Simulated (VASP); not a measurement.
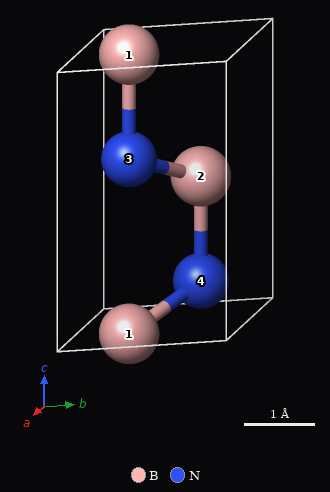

**Figure 1.** The input geometry (ball-and-stick view of the cell of the calculation, seen slightly off an axis; atoms are numbered from 1 in the order of the input).

Born-charge calculation, with input and output: BN (part 1 of 2)

The run: Born-charge calculation of BN (4 atoms in the cell). Method and program: Kohn-Sham DFT of a periodic cell, LDA, VASP PAW LDA potentials, recommended, no spin polarisation (VASP 6.6.1).

The structure derives from a Materials Project entry.

### INCAR
```
PREC = Accurate
ENCUT = 350
EDIFF = 1E-8
ISMEAR = 0
SIGMA = 0.02
LREAL = F
LASPH = T
NELM = 60
ALGO = Fast
ISIF = 2
LWAVE = F
LCHARG = F
LEPSILON = T
IBRION = 8
NSW = 1
```

### KPOINTS
```
Automatic mesh
0
Gamma
  12 12 6
```

### POSCAR
```
BN
1.0
    2.5246400000      0.0000000000      0.0000000000
   -1.2623200000      2.1864000000      0.0000000000
    0.0000000000      0.0000000000      4.1773400000
B N
2 2
Direct
    0.6666700000      0.3333300000      0.9997000000
    0.3333300000      0.6666700000      0.4997000000
    0.6666700000      0.3333300000      0.6253000000
    0.3333300000      0.6666700000      0.1253000000
```

Machine: 1 thread of AMD EPYC (Zen 3), 360 GiB of memory available, shared host.

Command:
```bash
cat potpaw_LDA.64/B/POTCAR potpaw_LDA.64/N/POTCAR > POTCAR
mpirun -np 1 vasp_std > vasp.out
```

### OSZICAR
```
N       E                     dE             d eps       ncg     rms          rms(c)
DAV:   1     0.219432722282E+02    0.21943E+02   -0.69416E+03  4180   0.944E+02
DAV:   2    -0.394829216277E+02   -0.61426E+02   -0.57610E+02  5548   0.205E+02
DAV:   3    -0.409711061315E+02   -0.14882E+01   -0.14840E+01  5484   0.320E+01
DAV:   4    -0.409779823267E+02   -0.68762E-02   -0.68741E-02  4976   0.230E+00
DAV:   5    -0.409780580564E+02   -0.75730E-04   -0.75722E-04  5368   0.213E-01    0.942E+00
RMM:   6    -0.389937793024E+02    0.19843E+01   -0.42693E+00  4128   0.157E+01    0.470E+00
RMM:   7    -0.387993649740E+02    0.19441E+00   -0.97067E-01  4128   0.707E+00    0.272E+00
RMM:   8    -0.387672471309E+02    0.32118E-01   -0.38523E-01  4128   0.497E+00    0.118E+00
RMM:   9    -0.387325092722E+02    0.34738E-01   -0.35392E-02  4128   0.169E+00    0.497E-01
RMM:  10    -0.387299248502E+02    0.25844E-02   -0.62590E-02  4128   0.182E+00    0.228E-01
[... 134 further cycles ...]
RMM:   6    -0.254882260335E+00   -0.65389E-04   -0.21969E-05 10742   0.109E-02    0.238E-03
RMM:   7    -0.254881586577E+00    0.67376E-06    0.27255E-06 10722   0.384E-03    0.487E-04
RMM:   8    -0.254878182975E+00    0.34036E-05   -0.77525E-07 10745   0.115E-03    0.162E-04
RMM:   9    -0.254878092492E+00    0.90483E-07   -0.59941E-07 11121   0.277E-04    0.586E-05
RMM:  10    -0.254878160735E+00   -0.68243E-07   -0.11601E-07 11070   0.185E-04    0.117E-05
RMM:  11    -0.254878197415E+00   -0.36680E-07   -0.11042E-06 11276   0.892E-05    0.260E-06
RMM:  12    -0.254878202185E+00   -0.47704E-08   -0.60742E-07 11352   0.736E-05    0.696E-07
RMM:  13    -0.254878198687E+00    0.34982E-08   -0.55496E-07 11229   0.723E-05    0.155E-07
RMM:  14    -0.254878200482E+00   -0.17953E-08   -0.33567E-07 11283   0.722E-05    0.282E-07
RMM:  15    -0.254878200927E+00   -0.44416E-09   -0.34276E-07 11277   0.719E-05    0.655E-08
 Linear response finished
```

### Parts of OUTCAR
```
PREC = Accurate
   ENCUT = 350
   EDIFF = 1E-8
   ISMEAR = 0
   LREAL = F
   LASPH = T
   NELM = 60
   ISIF = 2
   LEPSILON = T
   IBRION = 8
   NSW = 1

 ion  position               nearest neighbor table
   1  0.667  0.333  1.000-   4 1.55   4 1.55   4 1.55   3 1.56
   2  0.333  0.667  0.500-   3 1.55   3 1.55   3 1.55   4 1.56
   3  0.667  0.333  0.625-   2 1.55   2 1.55   2 1.55   1 1.56
   4  0.333  0.667  0.125-   1 1.55   1 1.55   1 1.55   2 1.56

  LATTYP: Found a hexagonal cell.
 ALAT       =     2.5246400000
 C/A-ratio  =     1.6546279866

  Lattice vectors:

 A1 = (   2.5246400000,   0.0000000000,   0.0000000000)
 A2 = (  -1.2623200000,   2.1864000000,   0.0000000000)
 A3 = (   0.0000000000,   0.0000000000,   4.1773400000)

Analysis of symmetry for initial positions (statically):
=====================================================================
 Subroutine PRICEL returns:
 Original cell was already a primitive cell.

 Routine SETGRP: Setting up the symmetry group for a
 hexagonal supercell.

 Subroutine GETGRP returns: Found  4 space group operations
 (whereof  2 operations were pure point group operations)
 out of a pool of 24 trial point group operations.

The static configuration has the point symmetry C_1h.
 The point group associated with its full space group is C_2v.

Analysis of symmetry for dynamics (positions and initial velocities):
=====================================================================
 Subroutine PRICEL returns:
 Original cell was already a primitive cell.

 Routine SETGRP: Setting up the symmetry group for a
 hexagonal supercell.

 Subroutine GETGRP returns: Found  4 space group operations
 (whereof  2 operations were pure point group operations)
 out of a pool of 24 trial point group operations.

The dynamic configuration has the point symmetry C_1h.
 The point group associated with its full space group is C_2v.

 Subroutine INISYM returns: Found  4 space group operations
 (whereof  2 operations are pure point group operations),
 and found     1 'primitive' translations

----------------------------------------------------------------------------------------

                                     Primitive cell

  volume of cell :      23.0584

  direct lattice vectors                    reciprocal lattice vectors
     2.524640000  0.000000000  0.000000000     0.396096077  0.228686425  0.000000000
    -1.262320000  2.186400000  0.000000000     0.000000000  0.457372850  0.000000000
     0.000000000  0.000000000  4.177340000     0.000000000  0.000000000  0.239386787

  length of vectors
     2.524640000  2.524637943  4.177340000     0.457372478  0.457372850  0.239386787

  position of ions in fractional coordinates (direct lattice)
     0.666670000  0.333330000  0.999700000
     0.333330000  0.666670000  0.499700000
     0.666670000  0.333330000  0.625300000
     0.333330000  0.666670000  0.125300000

  ion indices of the primitive-cell ions
   primitive index   ion index
                 1           1
                 2           2
                 3           3
                 4           4

----------------------------------------------------------------------------------------

 KPOINTS: Automatic mesh

Automatic generation of k-mesh.
 Grid dimensions read from file:
 generate k-points for:   12   12    6

 Generating k-lattice:

  Cartesian coordinates                     Fractional coordinates (reciprocal lattice)
     0.033008006  0.019057202  0.000000000     0.083333333 -0.000000000  0.000000000
     0.000000000  0.038114404  0.000000000     0.000000000  0.083333333  0.000000000
     0.000000000  0.000000000  0.039897798     0.000000000  0.000000000  0.166666667

  Length of vectors
     0.038114373  0.038114404  0.039897798

  Shift w.r.t. Gamma in fractional coordinates (k-lattice)
     0.000000000  0.000000000  0.000000000

 Subroutine IBZKPT returns following result:
 ===========================================

 Found    172 irreducible k-points:

 Following reciprocal coordinates:
            Coordinates               Weight
  0.000000  0.000000  0.000000      1.000000
  0.083333  0.000000  0.000000      4.000000
 -0.083333  0.083333  0.000000      2.000000
  0.166667  0.000000  0.000000      4.000000
 -0.166667  0.166667  0.000000      2.000000
  0.250000  0.000000  0.000000      4.000000
 -0.250000  0.250000  0.000000      2.000000
  0.333333  0.000000  0.000000      4.000000
 -0.333333  0.333333  0.000000      2.000000
  0.416667 -0.000000  0.000000      4.000000
 -0.416667  0.416667  0.000000      2.000000
  0.500000  0.000000  0.000000      2.000000
  0.500000  0.500000  0.000000      1.000000
  0.083333  0.083333  0.000000      2.000000
 -0.083333  0.166667  0.000000      4.000000
  0.166667  0.083333  0.000000      4.000000
 -0.083333  0.250000  0.000000      4.000000
 -0.250000  0.166667  0.000000      4.000000
  0.250000  0.083333  0.000000      4.000000
 -0.083333  0.333333  0.000000      4.000000
 -0.333333  0.250000  0.000000      4.000000
  0.333333  0.083333  0.000000      4.000000
 -0.083333  0.416667  0.000000      4.000000
 -0.416667  0.333333  0.000000      4.000000
 [... further k-points ...]
   k-points           NKPTS =    172   k-points in BZ     NKDIM =    172   number of bands    NBANDS=     12
   number of dos      NEDOS =    301   number of ions     NIONS =      4
   total plane-waves  NPLWV =   7168
   dimension x,y,z NGX =    16 NGY =   16 NGZ =   28
   dimension x,y,z NGXF=    32 NGYF=   32 NGZF=   56
   ions per type =               2   2
   NGX,Y,Z   is equivalent  to a cutoff of  10.54, 10.54, 11.14 a.u.
   NGXF,Y,Z  is equivalent  to a cutoff of  21.07, 21.07, 22.29 a.u.
 SYSTEM =  unknown system
   PREC   = accura    normal or accurate (medium, high low for compatibility)
   ISTART =      0    job   : 0-new  1-cont  2-samecut
   ICHARG =      2    charge: 1-file 2-atom 10-const
   ISPIN  =      1    spin polarized calculation?
   LNONCOLLINEAR =      F non collinear calculations
   LSORBIT =      F    spin-orbit coupling
   LASPH  =      T    aspherical Exc in radial PAW
   ENCUT  =  350.0 eV  25.72 Ry    5.07 a.u.   3.85  3.85  6.37*2*pi/ulx,y,z
   NELM   =     60;   NELMIN=  2; NELMDL= -5     # of ELM steps
   EDIFF  = 0.1E-07   stopping-criterion for ELM
   LREAL  =      F    real-space projection
   EDIFFG = 0.1E-06   stopping-criterion for IOM
   NSW    =      1    number of steps for IOM
   IBRION =      8    ionic relax: 0-MD 1-quasi-New 2-CG
   NFREE  =      0    steps in history (QN), initial steepest desc. (CG)
   ISIF   =      2    stress and relaxation
   ISYM   =      2    0-nonsym 1-usesym 2-fastsym
   POTIM  = 0.5000    time-step for ionic-motion
   TEBEG  =    0.0;   TEEND  =   0.0 temperature during run
   PSTRESS=    0.0 pullay stress
   NELECT =      16.0000    total number of electrons
   NUPDOWN=      -1.0000    fix difference up-down
   EMIN   =  10.00;   EMAX   =-10.00  energy-range for DOS
   EFERMI =   0.00;   METHOD = LEGACY
   ISMEAR =     0;   SIGMA  =   0.02  broadening in eV -4-tet -1-fermi 0-gaus
   EFERMI_NEDOS =   21; number of points for ismear=-14 and -15
   IALGO  =     68    algorithm
   IMIX   =      4    mixing-type and parameters
     AMIX     =   0.40;   BMIX     =  1.00
     AMIX_MAG =   1.60;   BMIX_MAG =  1.00
  volume/ion in A,a.u.               =       5.76        38.90
  Fermi-wavevector in a.u.,A,eV,Ry     =   1.449345  2.738865 28.580421  2.100602
  Thomas-Fermi vector in A             =   2.567082
   LORBIT       =      0    0 simple, 1 ext, 2 COOP (PROOUT), +10 PAW based schemes
   GGA     = CA    functional components
   LHFCALC =     F    Hartree Fock is set to
   AEXX    =    0.0000 exact exchange contribution
   IVDW    =     0    specifies the selected vdW correction
   LEPSILON=     T    determine dielectric tensor
   LRPA    =     F    only Hartree local field effects (RPA)
 non-spin polarized calculation
 RMM-DIIS sequential band-by-band and
 Gauss-broadening in eV      SIGMA  =   0.02
  energy-cutoff  :      350.00
  volume of cell :       23.06
 maximum number of plane-waves:       360
   NGX =  7   NGY =  7   NGZ = 13

--------------------------------------- Ionic step        1  -------------------------------------------

 number of electron      16.0000002 magnetization

 E-fermi :   8.0253     XC(G=0): -13.2153     alpha+bet :-17.4701

 val. band max:        7.8675208253   @ k =   0.0000   0.0000   0.0000
 cond. band min:      12.7813450949   @ k =   0.3333   0.3333   0.0000
 fundamental gap:      4.9138242696
 Fermi energy:         8.0252853092

 k-point     1 :       0.0000    0.0000    0.0000
  band No.  band energies     occupation
      1     -12.6886      2.00000
      2      -8.3683      2.00000
      3      -3.3187      2.00000
      4       5.7037      2.00000
      5       5.7042      2.00000
      6       7.5651      2.00000
      7       7.8671      2.00000
      8       7.8675      2.00000
      9      16.2076      0.00000
     10      16.2081      0.00000
     11      16.4832      0.00000
     12      17.7546      0.00000

 k-point     2 :       0.0833    0.0000    0.0000
  band No.  band energies     occupation
      1     -12.5340      2.00000
      2      -8.2492      2.00000
      3      -3.1724      2.00000
      4       4.9875      2.00000
      5       5.4059      2.00000
      6       7.2928      2.00000
      7       7.4142      2.00000
      8       7.7047      2.00000
      9      15.9757      0.00000
     10      16.5207      0.00000
     11      16.7455      0.00000
     12      18.2210      0.00000

 k-point     3 :      -0.0833    0.0833    0.0000
  band No.  band energies     occupation
      1     -12.5340      2.00000
      2      -8.2492      2.00000
      3      -3.1724      2.00000
      4       4.9878      2.00000
      5       5.4055      2.00000
      6       7.2930      2.00000
      7       7.4143      2.00000
      8       7.7044      2.00000
      9      15.9755      0.00000
     10      16.5210      0.00000
     11      16.7455      0.00000
     12      18.2209      0.00000

 k-point     4 :       0.1667    0.0000    0.0000
  band No.  band energies     occupation
      1     -12.0744      2.00000
      2      -7.9053      2.00000
      3      -2.7200      2.00000
      4       3.3017      2.00000
      5       4.7050      2.00000
      6       5.8828      2.00000
      7       6.9638      2.00000
      8       7.2634      2.00000
      9      15.5720      0.00000
     10      17.1438      0.00000
     11      17.2617      0.00000
     12      19.0121      0.00000

 k-point     5 :      -0.1667    0.1667    0.0000
  band No.  band energies     occupation
      1     -12.0744      2.00000
      2      -7.9053      2.00000
      3      -2.7200      2.00000
      4       3.3019      2.00000
      5       4.7048      2.00000
      6       5.8830      2.00000
      7       6.9638      2.00000
      8       7.2632      2.00000
      9      15.5719      0.00000
     10      17.1437      0.00000
     11      17.2620      0.00000
     12      19.0280      0.00000

 [... the levels of 18 k-points are left out ...]

 k-point    24 :      -0.4167    0.3333    0.0000
  band No.  band energies     occupation
      1      -9.6601      2.00000
      2      -6.7322      2.00000
      3      -1.1311      2.00000
      4      -0.3405      2.00000
      5       1.3759      2.00000
      6       2.6993      2.00000
      7       4.5169      2.00000
      8       5.5417      2.00000
      9      15.2156      0.00000
     10      16.0920      0.00000
     11      18.5066      0.00000
     12      20.2513      0.00000

 [... further k-points ...]

  FORCE on cell =-STRESS in cart. coord.  units (eV):
  Direction    XX          YY          ZZ          XY          YZ          ZX
  --------------------------------------------------------------------------------------
  -------------------------------------------------------------------------------------
  Total       -2.4732585     -2.4729404     -2.4843175      0.0002708      0.0000000      0.0000000
  in kB     -171.8506547   -171.8285521   -172.6190702      0.0188180      0.0000000      0.0000000
  external PRESSURE =    -172.0994257 kB  Pullay stress =       0.0000000 kB

 VOLUME and BASIS-vectors are now :
 -----------------------------------------------------------------------------
  energy-cutoff  :      350.00
  volume of cell :       23.06
      direct lattice vectors                 reciprocal lattice vectors
     2.524640000  0.000000000  0.000000000     0.396096077  0.228686425  0.000000000
    -1.262320000  2.186400000  0.000000000     0.000000000  0.457372850  0.000000000
     0.000000000  0.000000000  4.177340000     0.000000000  0.000000000  0.239386787

 POSITION                                       TOTAL-FORCE (eV/Angst)
```

Time and hardware: the VASP run behind this (4 atoms in its input) took 11 min (wall time) on one MPI rank of AMD EPYC 7R43 (Zen 3). The machine was shared with other jobs, which can slow a run.
